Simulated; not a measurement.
# Infrared spectrum of LiF from first principles

Griceite (LiF, space group Fm3̄m, No. 225), a = 3.905 Å. Zone-centre modes computed with LDA by linear response (a plane-wave cutoff of 1143 eV and 12 × 12 × 12 k-points), at the computed lattice constants. Each line is drawn with a width of 6 cm⁻¹, chosen for the plot; the lines are those of transverse modes, and the longitudinal ones of polar modes lie higher.

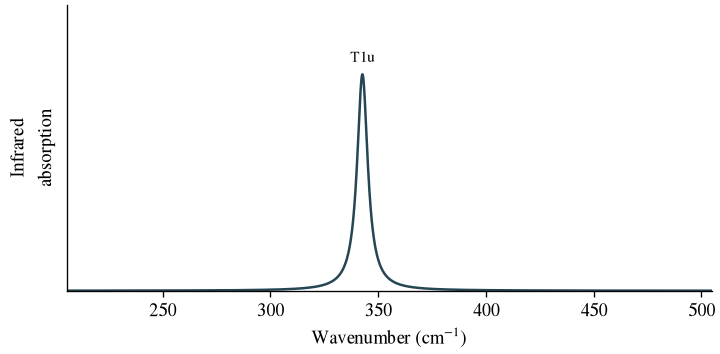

With two atoms in the primitive cell there are 3 optical modes. The two transverse ones lie at 342.7 cm⁻¹; the longitudinal one is lifted by its electric field. No mode appears in both spectra, as must be in a crystal with inversion symmetry. The vibrations raise the dielectric constant from 2.11 (electrons alone) to 8.12. By the Lyddane–Sachs–Teller relation the longitudinal partner of the single infrared mode then lies at 672 cm⁻¹.

Measured cost: 31 s on 4 threads of Intel Xeon Platinum 8488C (Sapphire Rapids), shared host (DFPT phonons and Raman tensors, LDA, LiF, 2 atoms, k-mesh 12×12×12, cutoff 1142.9 eV).
